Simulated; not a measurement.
# Cu(CNMe)(SH) (C₂H₄CuNS): structure and electronic state

Aim: characterise Cu(CNMe)(SH) (C₂H₄CuNS) as a singlet: its structure, frontier levels and distribution of charge.

The runs use an electronic-structure code, Gaussian basis; RKS PBE0-D4/def2-TZVP.

Plan: a search for the lowest solution at PBE0-D4/def2-SVP; a single point at PBE0-D4/def2-TZVP.

2 further runs of the same task are left out: 2 set aside as unsound or not needed.

**1. The geometry**

The singlet was relaxed beforehand with PBE0-D4/def2-SVP.

9 atoms, charge 0, spin multiplicity 1.

Atoms are counted from 1 here; the program's logs count them from 0.

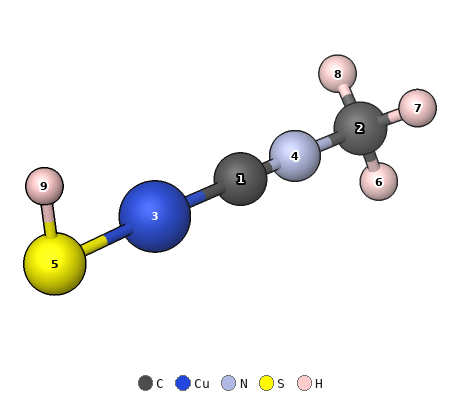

The structure; carbon dark grey, copper blue, nitrogen light blue, sulfur yellow, hydrogen pink; atoms are numbered from 1 in the order of the file.

Geometry (Å):

```
C     0.1104    0.0519   -0.2944
C     0.1250    0.0589    2.2773
Cu    0.1178    0.0557   -2.1320
N     0.1140    0.0530    0.8719
S     0.1830    0.0868   -4.2823
H     1.0381    0.5520    2.6413
H     0.0996   -0.9725    2.6582
H    -0.7513    0.6035    2.6580
H    -1.0365   -0.4894   -4.3980
```

No spin-orbit coupling is included.

Bonds by kind at the end (by distance):

```tsv
bond	count	shortest (Å)	longest (Å)
C–N	2	1.166	1.405
Cu–S	1	2.152	2.152
C–Cu	1	1.838	1.838
C–H	3	1.100	1.100
H–S	1	1.354	1.354
```

**2. Searching for the lowest solution, PBE0-D4/def2-SVP**

start.molden holds the orbitals of an earlier run on this state, given as this run's starting guess.

The input, in.yaml:

```yaml
crystal:
  periodic: [false, false, false]
  atoms:
    - {symbol: C, position_ang: [0.110359, 0.051910, -0.294417]}
    - {symbol: C, position_ang: [0.125032, 0.058909, 2.277302]}
    - {symbol: Cu, position_ang: [0.117756, 0.055714, -2.131982]}
    - {symbol: N, position_ang: [0.113975, 0.053049, 0.871888]}
    - {symbol: S, position_ang: [0.182984, 0.086841, -4.282307]}
    - {symbol: H, position_ang: [1.038101, 0.551987, 2.641277]}
    - {symbol: H, position_ang: [0.099585, -0.972496, 2.658162]}
    - {symbol: H, position_ang: [-0.751319, 0.603455, 2.658019]}
    - {symbol: H, position_ang: [-1.036473, -0.489361, -4.397954]}
basis:
  gaussian: {orbitals: def2-SVP, initial_orbitals: start.molden}
hamiltonian: {xc: pbe0, dispersion: d4}
output: {orbitals: {seedname: orbitals}}
```

Command:

```bash
$ dft run in.yaml --threads 2 --pin off --events-out ev --progress --plain --max-ram 4352MiB
```

What it wrote:

```text
Functional definition: PBE0
  name "PBE0"
  cite "Adamo & Barone, J. Chem. Phys. 110, 6158 (1999) doi:10.1063/1.478522"
  cite "Perdew, Burke & Ernzerhof, Phys. Rev. Lett. 77, 3865 (1996) doi:10.1103/PhysRevLett.77.3865"
  parent pbe
  parameter a = 0.25
  parameter kappa = 0.804
  parameter beta = 0.06672455060314922
  exchange = (1 - a)*pbe_x(kappa = kappa, mu = beta*pi^2/3) + a*exact_x
  correlation = pbe_c(beta = beta)
1150 factors; integrals over basis functions are off by at most 1.3e-3 eV
mean field evaluation 1: about -59010.4505 eV, gradient 1.5e2 eV
mean field evaluation 2: about -59045.8928 eV, gradient 5.9e1 eV
mean field evaluation 4: about -59078.2520 eV, gradient 5.9e0 eV
mean field evaluation 8: about -59078.7686 eV, gradient 1.8e-3 eV
mean field evaluation 16: about -59078.4752 eV, gradient 4.8e0 eV
mean field -59078.76863023 eV, -2171.1047021332 hartree, gradient 3.3e-5 eV, S^2 0.000000; 1 other end points of the search recorded, 0 dependent functions left out
reference -59078.76867051 eV, -2171.1047036134 hartree; 34, 34 occupied and 77, 77 virtual orbitals, 1150 factors
Total energy: -59078.91838609 eV, -2171.1102055597 hartree
```

Wall time 1.3 s (2 threads of AMD EPYC 9R45, shared host).

From the report: HOMO -5.22 eV, LUMO -0.91 eV.

**3. Single point, PBE0-D4/def2-TZVP**

in.yaml: that of step 2 with these lines changed.

```diff
@@ -13,4 +13,5 @@
 basis:
-  gaussian: {orbitals: def2-SVP, initial_orbitals: start.molden}
+  gaussian: {orbitals: def2-TZVP, initial_orbitals: start.molden}
 hamiltonian: {xc: pbe0, dispersion: d4}
+scf: {omitted_lower_state_checks: [starts]}
 output: {orbitals: {seedname: orbitals}}
```

The command is unchanged.

What it wrote:

```text
Functional definition: PBE0
  name "PBE0"
  cite "Adamo & Barone, J. Chem. Phys. 110, 6158 (1999) doi:10.1063/1.478522"
  cite "Perdew, Burke & Ernzerhof, Phys. Rev. Lett. 77, 3865 (1996) doi:10.1103/PhysRevLett.77.3865"
  parent pbe
  parameter a = 0.25
  parameter kappa = 0.804
  parameter beta = 0.06672455060314922
  exchange = (1 - a)*pbe_x(kappa = kappa, mu = beta*pi^2/3) + a*exact_x
  correlation = pbe_c(beta = beta)
these checks for a lower state are left out or cut short: starts
1504 factors; their error is unknown
mean field evaluation 1: about -59089.6234 eV, gradient 1.5e2 eV
mean field evaluation 2: about -59093.0121 eV, gradient 4.7e0 eV
mean field evaluation 4: about -59093.1690 eV, gradient 4.5e-1 eV
mean field evaluation 8: about -59093.1693 eV, gradient 9.7e-6 eV
mean field -59093.16927698 eV, -2171.6339161403 hartree, gradient 9.7e-6 eV, S^2 0.000000; 0 other end points of the search recorded, 0 dependent functions left out
reference -59093.16931397 eV, -2171.6339174995 hartree; 34, 34 occupied and 165, 165 virtual orbitals, 1504 factors
Total energy: -59093.31902955 eV, -2171.6394194458 hartree
Checks for a lower state left out: starts
```

It took 1.8 s on 2 threads of AMD EPYC 9R45, shared host; peak memory 0.6 GiB.

Report: HOMO -5.57 eV, LUMO -1.14 eV.

Mulliken charges, from this run's orbitals:

```tsv
atom	value (e)
C1	-0.16
C2	-0.27
Cu3	0.12
N4	0.08
S5	-0.44
H6	0.18
H7	0.18
H8	0.18
H9	0.15
```

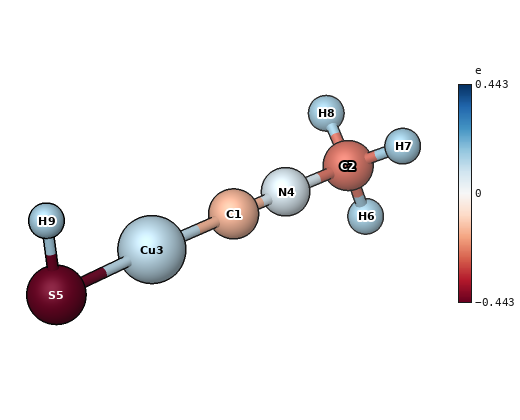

Mulliken charges, from this run's orbitals, as colours on the atoms.

Largest Mayer bond orders: C1–N4 2.33; Cu3–S5 1.10; C2–H6 0.95; C2–H7 0.95; C2–H8 0.95; S5–H9 0.94; C2–N4 0.92; C1–Cu3 0.77.

**4. Outcome**

```
                                         quantity             value
                                      point group                C1
                     near neighbours of the metal  C 1.84, S 2.15 Å
                  HOMO, LUMO at PBE0-D4/def2-TZVP   -5.57, -1.14 eV
charge on the metal (Mulliken, PBE0-D4/def2-TZVP)           +0.12 e
```

The metal has 2 near neighbours by the distance rule, from 1.84 to 2.15 Å. No usable vibrations, so a minimum isn't proven. Whether this spin is the lowest isn't tested here. The point group is read from a loosely relaxed geometry; soft torsions can leave it below the true symmetry.
